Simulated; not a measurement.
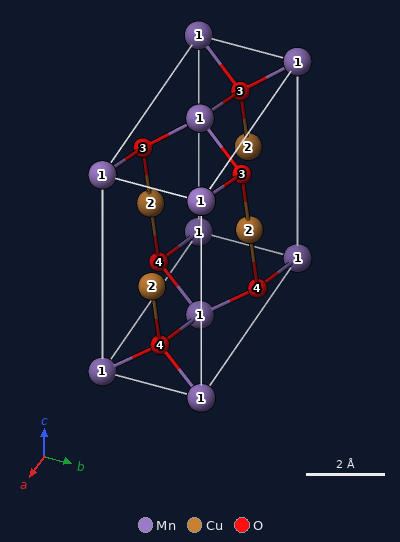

The input geometry (ball-and-stick view of the cell 2 times as large as that of the calculation, set on its symmetry axes, seen at an oblique angle; atoms are numbered from 1 in the order of the input).

MnCuO2: single-point calculation

MnCuO2 (4 atoms in the cell), computed with DFT r2SCAN, scalar-relativistic, plane waves, PAW, spin-polarised.

The structure derives from an entry of the Crystallography Open Database. Figures and captions count atoms from 1; the log counts them from 0 in places.

## The input
```yaml
crystal:
  lattice:
    - [0.0, -2.884, 0.0]
    - [-2.765, 1.442, 0.0]
    - [1.4867050749, 0.0, -5.7075486875]
  atoms:
    - { symbol: Mn, position: [0.0, 0.0, 0.0], spin: 3.04 }
    - { symbol: Cu, position: [0.5, 0.0, 0.5], spin: 0.03 }
    - { symbol: O, position: [0.5792896837, 0.1585793675, 0.8394793435], spin: 0.09 }
    - { symbol: O, position: [0.416, 0.832, 0.143], spin: 0.09 }
magnetization:
  spin_polarized: true
basis:
  ecutwfc: 500
  fft_grid_basis: typed
kpoints:
  mp_grid: { grid: [12, 12, 6] }
hamiltonian:
  xc: r2scan
  pseudopotentials: { kind: paw }
scf:
  occupations: { method: gaussian, width: 0.05 }
output:
  forces: true
  stress: true
  eigenvalues: true
  bader: true
  write_density: true
  volumetric_format: npy
  populations: true
```

Run as:
```bash
dft run input.yaml --threads 2 --pin off --max-ram 4096MiB --backend cpu --events-out ev --progress --plain --runs-dir out
```

## Log
```
Engine: dft, aarch64-unknown-linux-gnu
Pseudopotentials: kind: paw
Pseudopotential: Mn, paw, valence charge 15, recommended cutoff 500 eV (meta_gga), Mn.paw
Pseudopotential: Cu, paw, valence charge 19, recommended cutoff 500 eV (meta_gga), Cu.paw
Pseudopotential: O, paw, valence charge 6, recommended cutoff 500 eV (meta_gga), O.paw
Functional definition: r2SCAN
  parameter k0 = 0.174
  parameter k1 = 0.065
  parameter a1 = 4.9479
  exchange = r2scan_x(k0 = k0, k1 = k1, a1 = a1)
  correlation = r2scan_c
Crystal: 4 atoms, lattice volume = 45.513 Å³
Basis set: ecut = 500 eV, 1155 PW (Γ), exchange–correlation on 96×96×180 points (64 copies of the dense FFT grid, shifted against one another)
Bands: 30, of which v1, the nominal top of the filled ones, is band 23 counted from 1 (22 counted from 0)
Symmetry: 2 space group operations
Space group: Cm (ITA 8), of the structure as read, at distance tolerance 3.6e-5 Å
Magnetic group: BNS 8.32 (UNI 39), of the structure as read, at distance tolerance 3.6e-5 Å
k-points: 242 of 864 (time reversal used)
Non-local potential: Mn, projectors of the file, l = 0: 3, l = 1: 2, l = 2: 3, l = 3: 1
Non-local potential: Cu, projectors of the file, l = 0: 3, l = 1: 2, l = 2: 3, l = 3: 1
Non-local potential: O, projectors of the file, l = 0: 2, l = 1: 2, l = 2: 1
PAW form: soft (Blöchl's): semilocal exchange-correlation on the pseudo side does not see the compensation charge
PAW frozen core: Mn, regenerated for the run's functional (the file was generated under x = pbe(κ = 0.804, μ = 0.2195149727645171), c = pbe(β = 0.06672455060314922))
PAW frozen core: Cu, regenerated for the run's functional (the file was generated under x = pbe(κ = 0.804, μ = 0.2195149727645171), c = pbe(β = 0.06672455060314922))
PAW frozen core: O, regenerated for the run's functional (the file was generated under x = pbe(κ = 0.804, μ = 0.2195149727645171), c = pbe(β = 0.06672455060314922))
PAW one-centre angular grid: Mn, 590 points (default); XC on 160 Gauss nodes
PAW one-centre angular grid: Cu, 590 points (default); XC on 160 Gauss nodes
PAW one-centre angular grid: O, 302 points (default); XC on 160 Gauss nodes
Initial density: superposition of atomic densities (chi_scale 0.1, normalization cell, long waves kept (reshape's long-wave potential 0.35 eV rms))
Starting moments: Σ|m| = 3.25 μB on 4 of 4 sites
Initial wavefunctions: pseudopotential atomic-orbital guess
Functional: x = r2scan, c = r2scan; τ floored in thin density (d = 2e-4 eV/Å³)
SCF iter   1: F=—  HF=-11667.482472 eV  |F-HF|=—  |Δ(HF+E_count)|=         —  Δρ=9.36e-2 (↑9.36e-2 ↓4.61e-2)  dr2=5.12e0  dr2_τ=2.13e-2  dr2_m=8.82e-1  M=3.583 μB ∫|m|=3.612 μB  β_m=1.00  ethr=3.10e-3  ⟨swp⟩=5.2  Hψ=49613  notcnv=0
Mixer restart at iter 1: flushing history
preconditioner: auto → Kerker (q_TF=auto, 2.733 Å⁻¹)  [metal: Δε(μ)=0.008 eV  Ē_g=11.286 eV  σ=0.050 eV  W_gap=0.08  n_scr=16 (ndim 8)  ℏωp=30.1 eV  f_vac=0.001  D(μ)=1.82/eV (n_scr^D=16)]
spin=Collinear: Kerker preconditioning applied to the charge; magnetization (m = ρ↑ − ρ↓) channel mixes plain (no charge-response kernel on spin).
SCF iter   2: F=—  HF=-11667.957304 eV  |F-HF|=—  |Δ(HF+E_count)|=   4.75e-1  Δρ=3.25e-2 (↑3.25e-2 ↓2.65e-2)  dr2=1.19e0  dr2_τ=2.07e-2  dr2_m=2.68e-2  M=3.789 μB ∫|m|=3.810 μB  β_m=1.00  ethr=3.10e-3  ⟨swp⟩=2.6  Hψ=32382  notcnv=0  defer=819  κ⁻¹=1.0e0(r=1)
SCF iter   3: F=—  HF=-11669.775648 eV  |F-HF|=—  |Δ(HF+E_count)|=    1.82e0  Δρ=1.70e-2 (↑1.70e-2 ↓1.47e-2)  dr2=2.93e-1  dr2_τ=4.04e-3  dr2_m=2.16e-3  M=3.932 μB ∫|m|=3.950 μB  β_m=1.00  ethr=2.59e-3  ⟨swp⟩=2.0  Hψ=21265  notcnv=0  defer=804  κ⁻¹=8.6e-2(r=2)
SCF iter   4: F=—  HF=-11671.093799 eV  |F-HF|=—  |Δ(HF+E_count)|=         —  Δρ=1.47e-2 (↑1.44e-2 ↓1.47e-2)  dr2=2.33e-1  dr2_τ=2.23e-3  dr2_m=1.09e-2  M=3.995 μB ∫|m|=4.025 μB  β_m=1.00  ethr=6.37e-4  ⟨swp⟩=2.0  Hψ=18228  notcnv=0  defer=803
Mixer restart at iter 4: flushing history
SCF iter   5: F=—  HF=-11671.572065 eV  |F-HF|=—  |Δ(HF+E_count)|=   4.78e-1  Δρ=1.15e-2 (↑1.10e-2 ↓1.15e-2)  dr2=1.80e-1  dr2_τ=1.25e-3  dr2_m=6.21e-4  M=3.999 μB ∫|m|=4.033 μB  β_m=1.00  ethr=5.07e-4  ⟨swp⟩=2.0  Hψ=17101  notcnv=0  defer=803  κ⁻¹=1.0e0(r=1)
SCF iter   6: F=—  HF=-11672.125422 eV  |F-HF|=—  |Δ(HF+E_count)|=   5.53e-1  Δρ=7.19e-3 (↑7.19e-3 ↓7.13e-3)  dr2=1.04e-1  dr2_τ=4.31e-4  dr2_m=6.88e-5  M=4.000 μB ∫|m|=4.038 μB  β_m=1.00  ethr=3.91e-4  ⟨swp⟩=2.1  Hψ=26634  notcnv=0  defer=803  κ⁻¹=1.3e-1(r=2)
SCF iter   7: F=—  HF=-11672.210100 eV  |F-HF|=—  |Δ(HF+E_count)|=   8.47e-2  Δρ=3.98e-3 (↑3.81e-3 ↓3.98e-3)  dr2=4.30e-2  dr2_τ=2.17e-4  dr2_m=1.79e-5  M=4.000 μB ∫|m|=4.038 μB  β_m=1.00  ethr=2.25e-4  ⟨swp⟩=2.1  Hψ=27115  notcnv=0  defer=781  κ⁻¹=6.3e-2(r=3)
SCF iter   8: F=—  HF=-11672.208148 eV  |F-HF|=—  |Δ(HF+E_count)|=   1.95e-3  Δρ=1.92e-3 (↑1.91e-3 ↓1.92e-3)  dr2=9.77e-3  dr2_τ=7.79e-5  dr2_m=9.65e-5  M=4.000 μB ∫|m|=4.038 μB  β_m=1.00  ethr=9.35e-5  ⟨swp⟩=2.7  Hψ=21715  notcnv=0  defer=781  κ⁻¹=2.6e-2(r=4)
SCF iter   9: F=—  HF=-11672.206316 eV  |F-HF|=—  |Δ(HF+E_count)|=   1.83e-3  Δρ=1.40e-3 (↑1.37e-3 ↓1.40e-3)  dr2=3.48e-3  dr2_τ=2.26e-5  dr2_m=3.08e-6  M=4.000 μB ∫|m|=4.039 μB  β_m=1.00  ethr=2.12e-5  ⟨swp⟩=2.1  Hψ=18352  notcnv=0  defer=781  κ⁻¹=4.3e-3(r=5)
SCF iter  10: F=—  HF=-11672.207566 eV  |F-HF|=—  |Δ(HF+E_count)|=   1.25e-3  Δρ=7.54e-4 (↑6.70e-4 ↓7.54e-4)  dr2=1.03e-3  dr2_τ=6.42e-6  dr2_m=2.55e-5  M=4.000 μB ∫|m|=4.040 μB  β_m=1.00  ethr=7.57e-6  ⟨swp⟩=1.7  Hψ=18384  notcnv=0  defer=781  κ⁻¹=1.0e-3(r=6)
SCF iter  11: F=—  HF=-11672.207247 eV  |F-HF|=—  |Δ(HF+E_count)|=   3.19e-4  Δρ=5.00e-4 (↑5.00e-4 ↓4.69e-4)  dr2=3.63e-4  dr2_τ=4.92e-6  dr2_m=9.14e-7  M=4.000 μB ∫|m|=4.039 μB  β_m=1.00  ethr=2.24e-6  ⟨swp⟩=2.6  Hψ=19012  notcnv=0  defer=781  κ⁻¹=4.4e-4(r=7)
SCF iter  12: F=—  HF=-11672.207293 eV  |F-HF|=—  |Δ(HF+E_count)|=   4.58e-5  Δρ=3.74e-4 (↑3.20e-4 ↓3.74e-4)  dr2=1.09e-4  dr2_τ=1.62e-6  dr2_m=3.28e-6  M=4.000 μB ∫|m|=4.039 μB  β_m=1.00  ethr=7.90e-7  ⟨swp⟩=2.0  Hψ=25119  notcnv=0  defer=781  κ⁻¹=1.2e-4(r=8)
SCF iter  13: F=—  HF=-11672.207298 eV  |F-HF|=—  |Δ(HF+E_count)|=   5.28e-6  Δρ=2.35e-4 (↑2.35e-4 ↓2.30e-4)  dr2=5.22e-5  dr2_τ=3.73e-7  dr2_m=3.12e-7  M=4.000 μB ∫|m|=4.039 μB  β_m=1.00  ethr=2.38e-7  ⟨swp⟩=2.5  Hψ=25747  notcnv=0  defer=781  κ⁻¹=4.3e-5(r=8)
SCF iter  14: F=—  HF=-11672.207361 eV  |F-HF|=—  |Δ(HF+E_count)|=   6.34e-5  Δρ=9.98e-5 (↑9.79e-5 ↓9.98e-5)  dr2=1.08e-5  dr2_τ=8.87e-8  dr2_m=1.29e-7  M=4.000 μB ∫|m|=4.039 μB  β_m=1.00  ethr=1.13e-7  ⟨swp⟩=2.0  Hψ=21962  notcnv=0  defer=781  κ⁻¹=1.7e-5(r=8)
SCF iter  15: F=—  HF=-11672.207395 eV  |F-HF|=—  |Δ(HF+E_count)|=   3.38e-5  Δρ=4.88e-5 (↑4.88e-5 ↓4.58e-5)  dr2=1.97e-6  dr2_τ=2.77e-8  dr2_m=1.34e-8  M=4.000 μB ∫|m|=4.039 μB  β_m=1.00  ethr=2.34e-8  ⟨swp⟩=2.0  Hψ=22671  notcnv=0  defer=779  κ⁻¹=9.7e-6(r=8)
SCF iter  16: F=—  HF=-11672.207411 eV  |F-HF|=—  |Δ(HF+E_count)|=   1.63e-5  Δρ=4.58e-5 (↑4.35e-5 ↓4.58e-5)  dr2=1.77e-6  dr2_τ=1.34e-8  dr2_m=1.14e-8  M=4.000 μB ∫|m|=4.039 μB  β_m=1.00  ethr=4.28e-9  ⟨swp⟩=2.0  Hψ=25416  notcnv=0  defer=779  κ⁻¹=1.1e-5(r=8)
SCF iter  17: F=—  HF=-11672.207418 eV  |F-HF|=—  |Δ(HF+E_count)|=   6.19e-6  Δρ=1.49e-5 (↑1.47e-5 ↓1.49e-5)  dr2=1.58e-7  dr2_τ=4.60e-9  dr2_m=1.90e-9  M=4.000 μB ∫|m|=4.039 μB  β_m=1.00  ethr=3.85e-9  ⟨swp⟩=2.0  Hψ=25884  notcnv=0  defer=779  κ⁻¹=6.8e-6(r=8)
SCF iter  18: F=—  HF=-11672.207418 eV  |F-HF|=—  |Δ(HF+E_count)|=   2.50e-7  Δρ=1.22e-5 (↑1.20e-5 ↓1.22e-5)  dr2=1.09e-7  dr2_τ=1.85e-9  dr2_m=2.19e-10  M=4.000 μB ∫|m|=4.039 μB  β_m=1.00  ethr=3.44e-10  ⟨swp⟩=2.0  Hψ=18577  notcnv=0  defer=778  κ⁻¹=3.5e-5(r=8)
SCF iter  19: F=-11672.207418 eV  HF=-11672.207418 eV  |F-HF|=2.36e-8  |Δ(HF+E_count)|=   2.23e-7  Δρ=6.20e-6 (↑6.01e-6 ↓6.20e-6)  dr2=4.02e-8  dr2_τ=5.94e-10  dr2_m=3.84e-10  M=4.000 μB ∫|m|=4.039 μB  ethr=2.17e-10  ⟨swp⟩=7.3  Hψ=64150  notcnv=0
SCF 1 converged in 19 iterations: F = -11672.207418 eV  dr2 = 4.02e-8
  greatest PAW one-centre occupation: 1.003 electrons in one spin orbital (limit 2), on the Mn atom at site 0 (counted from 0), in its partial waves of l = 1
```

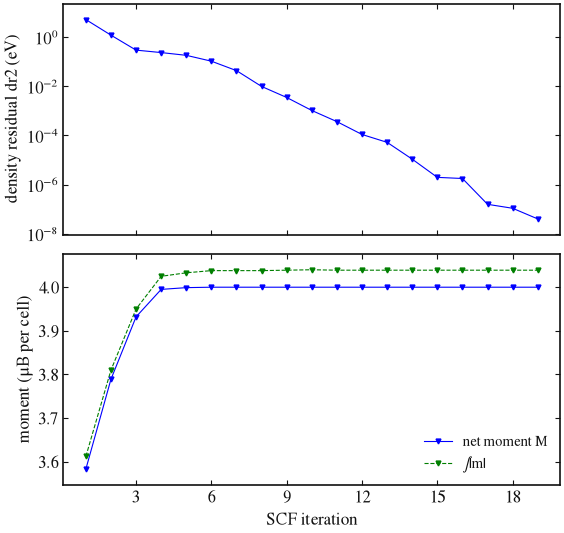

Convergence of the self-consistent field: density residual dr2 and magnetic moment against the SCF iteration. The residual falls at every step. The net moment goes from 3.6 to 4.0 μB per cell.

```
this state was not tested for a lower state beside it, because the mixer in use, unlike msr1, does not test its closes by its own steps (another_mixer; see scf.mixing.algorithm and scf.lower_state_search)
SCF converged after 19 iterations
Magnetization: 4.0000 μB (25.0000 up, 21.0000 down)
Absolute magnetization: 4.0456 μB (∫|ρ↑−ρ↓|, with the PAW one-centre terms)
Spin contamination: 0.0288 ħ² per cell (⟨S²⟩ above its minimum at these occupations)
Per-site moments (μB) at R_I (Å): [(3.069199369386301, 0.7383638023643749), (0.021589957250680344, 0.7997247224515952), (0.07888813148394486, 0.7580621837874818), (0.09106467093469821, 0.7383638023643749)]
Free energy (F): -11672.207418 eV
Harris-Foulkes:  -11672.207418 eV  (|F-HF|=2.36e-8)
Internal energy: -11672.207417 eV  (E = F + TS)
E sigma→0 (E₀):  -11672.207417 eV
Entropy (-TS):   -0.000001 eV (-0.000 meV/atom)
Fermi energy:    11.765992 eV
--- Per-component energies (eV) ---
  E_band       = -799.544700
  E_kinetic    = 954.880259
  E_local      = -7686.027496  (includes V_loc(G=0)·N_el)
  E_nonlocal   = 745.719414
  E_hartree    = 3268.289470
  E_xc         = -337.867300
  E_vxc        = -493.119541  (∫ρ·V_xc dr)
  E_paw        = -3315.645670  (= ΣΔE_a)
  E_vpaw       = -890.381721  (= ΣTr[D̂ρ^β])
  E_aug_tail   = 0.002194  (compensation charges beyond the density's cutoff)
  E_vtau       = 32.797330  (kinetic-family band-sum trace: ∫τ·v_τ [+ j·A + Jᵃ·Aᵃ] dr)
  E_ewald      = -5300.910253
  E_core_change = -0.648033  (= ΣΔE_core)
  E_smearing   = -0.000001  (= −TS)
  E_closure    = -0.000000  (closes the sum)
  Σ components = -11672.207418   (vs F -11672.207418, Δ=0.00e0)
--- Forces (eV/Å), atoms counted from 1 ---
  atom   1  Mn    -0.73005136     0.00000000     1.17234281
  atom   2  Cu     0.00449452     0.00000000     0.31875391
  atom   3  O     -1.79793974     0.00000000     4.26621643
  atom   4  O      2.52348125    -0.00000000    -5.75732810
  max |Σ_I F_I| component: 1.53e-5 eV/Å
--- Stress (GPa, compression-positive) ---
       14.524690      -0.000000     -12.041263
       -0.000000      23.556044      -0.000000
      -12.041176      -0.000000       4.285293
  P = ⅓ Tr σ = 14.1220 GPa (141.220 kbar)
--- Band table (eV; the first three rows and the last of 484) ---
  k-point 0 ↑: bands = ["-104.8857", "-74.1912", "-60.8259", "-60.6945", "-60.6618", "-41.7147", "-41.6317", "-41.6225", "-10.8996", "-8.6420", "2.2732", "3.5901", "4.0079", "6.8492", "7.0962", "7.5777", "7.8142", "7.9464", "8.2132", "8.5486", "8.8478", "8.8734", "8.9870", "9.0614", "11.6774", "12.3829", "14.5239", "17.6002", "19.9590", "22.9712"]
  k-point 1 ↑: bands = ["-104.8856", "-74.1912", "-60.8259", "-60.6945", "-60.6618", "-41.7147", "-41.6317", "-41.6225", "-10.8859", "-8.6679", "2.4046", "3.5980", "4.0284", "6.3945", "7.2142", "7.5018", "7.8150", "7.9373", "8.0369", "8.5469", "8.8465", "9.0417", "9.0886", "9.2834", "11.6372", "12.5385", "14.4935", "17.3397", "19.8495", "23.3193"]
  k-point 2 ↑: bands = ["-104.8857", "-74.1912", "-60.8259", "-60.6945", "-60.6618", "-41.7147", "-41.6317", "-41.6225", "-10.8577", "-8.7203", "2.7097", "3.6143", "4.0925", "5.6833", "7.2935", "7.3654", "7.7170", "7.9124", "7.9293", "8.5368", "8.8438", "9.2673", "9.3223", "9.5333", "11.5435", "12.9572", "14.4314", "16.7155", "19.7743", "23.9043"]
  k-point 241 ↓: bands = ["-104.8578", "-68.9826", "-60.7866", "-60.6950", "-60.6336", "-37.0062", "-36.8341", "-35.8057", "-9.2266", "-8.9083", "4.0667", "4.4731", "5.3955", "6.1847", "6.4854", "7.0056", "8.5025", "8.7786", "8.9114", "9.0988", "10.0556", "12.8981", "13.3929", "13.5858", "14.4925", "14.7034", "15.5942", "18.3693", "19.5182", "22.1122"]
--- Löwdin populations: 4 sites ---
  site symbol       q [e]    m [muB]
     0     Mn     13.6282     3.6524
     1     Cu     18.4549     0.0517
     2      O      6.8786     0.1190
     3      O      6.8568     0.1432
  spilling = 0.003947 (of n_electrons = 46.000000)
--- Bader charges: 4 sites ---
  site symbol  charge [e]  shift [e]    m [muB]
     0     Mn      1.8177     0.0092     3.6282
     1     Cu      0.5440     0.0029     0.0629
     2      O     -1.1779     0.0055     0.1414
     3      O     -1.1839     0.0066     0.1675
  estimated error of the sums over rays = 3.8e-4 e
```

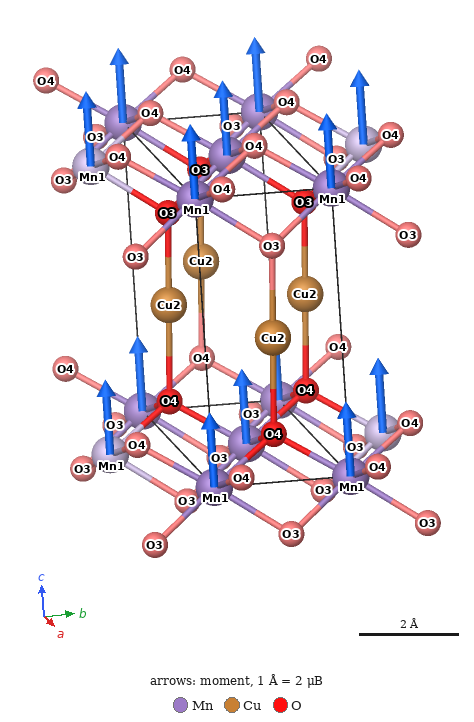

Magnetic moments of the sites as blue arrows (ball-and-stick view of the cell 2 times as large as that of the calculation, set on its symmetry axes, seen slightly off an axis; neighbours outside the cell are drawn fainter; atoms are numbered from 1 in the order of the input); small moments hardly show. The run is collinear, so the axis drawn is arbitrary. Site moments: Mn1 (3.07 μB); O4 (0.09 μB); O3 (0.08 μB). They are counted near the atoms and needn't add up to the moment of the cell.

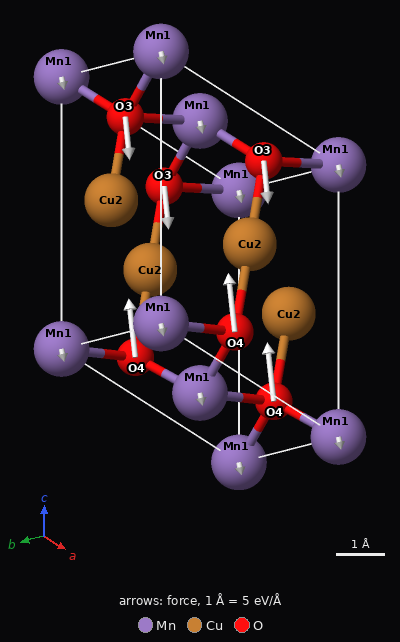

Forces on the atoms as white arrows (ball-and-stick view of the cell 2 times as large as that of the calculation, set on its symmetry axes, seen at an oblique angle; atoms are numbered from 1 in the order of the input); the smallest are left out. The largest act on O4 (6.29 eV/Å); O3 (4.63 eV/Å). The geometry is not a stationary point of this energy.

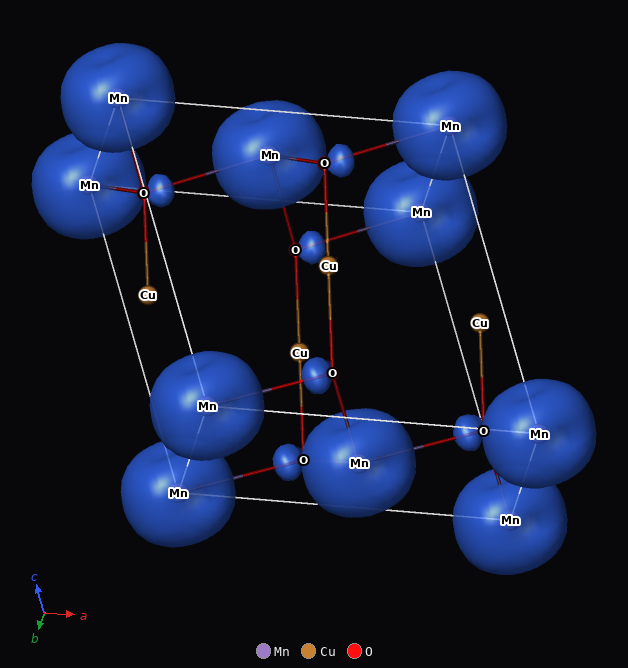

Isosurfaces of the spin density at +0.2 (blue) and −0.2 e/Å³ (red), seen at an oblique angle. Sticks mark near contacts. The outline is the cell set on symmetry axes. The cell of the calculation (4 atoms) carries 4.0 μB net. Only one sign reaches the isovalue. Core electrons are frozen (PAW), so the fields are smoothed inside the atomic spheres.

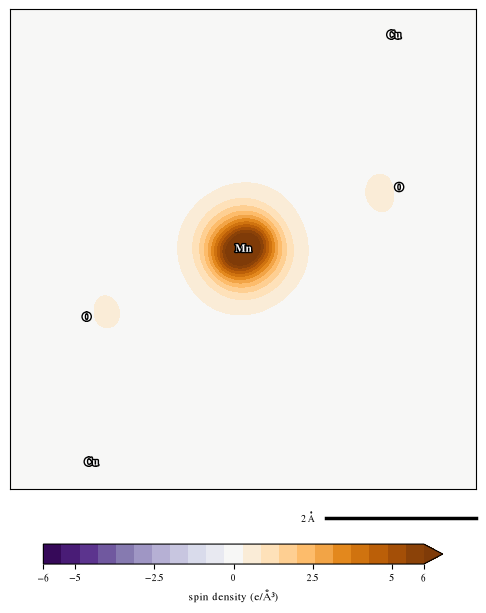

Magnetisation density (up minus down) on the (010) plane of the conventional cell. The cell of the calculation (4 atoms) carries 4.0 μB net.

## Results in brief

| quantity | value |
| --- | --- |
| outcome | converged |
| space group (tolerance 0.01 Å) | Cm (8) |
| electrons treated | 46 |
| free energy | −11672.2074 eV |
| Fermi energy | 11.766 eV |
| gap on the k-point mesh | 0.18 eV |
| net moment of the cell | 4.00 μB |
| integrated absolute moment | 4.05 μB |
| pressure | 14.12 GPa |
| largest force (length of the vector) | 6.286 eV/Å |
| hardware | 2 threads of Arm Neoverse N1, 98 GiB of memory available, shared host |
| wall time | 4.6 min (CPU time 8.9 min) |
| peak memory | 0.92 GiB |

## Notes

The program warns: the state was not tested for a lower one. Semilocal DFT without U tends to delocalise the d electrons of such compounds and to underestimate the gap.
